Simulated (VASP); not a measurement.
# Bands of LaRu₂Si₂ along high-symmetry lines, by element

LaRu₂Si₂, tetragonal, space group I4/mmm (No. 139), with a = 4.275 Å and c = 10.082 Å. A PBEsol calculation by VASP (8 × 8 × 8 k-points). The size of the dots shows how much of each state lies on each element, as shares of the weight projected on atoms.

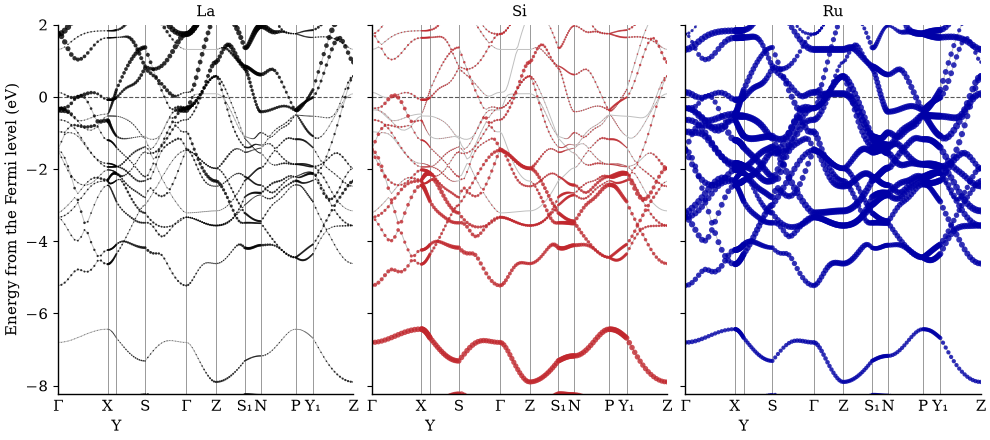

Within 0.3 eV of the Fermi level the states on these lines have 78 % of their weight on Ru, 15 % on La and 7 % on Si. Spin–orbit coupling isn't included.

Measured cost: 2.1 min on 4 MPI ranks of Intel Xeon Platinum 8488C (Sapphire Rapids), shared host (VASP, SCF and bands, PBEsol, LaSi2Ru2, 5 atoms, k-mesh 8×8×8, cutoff 400 eV).
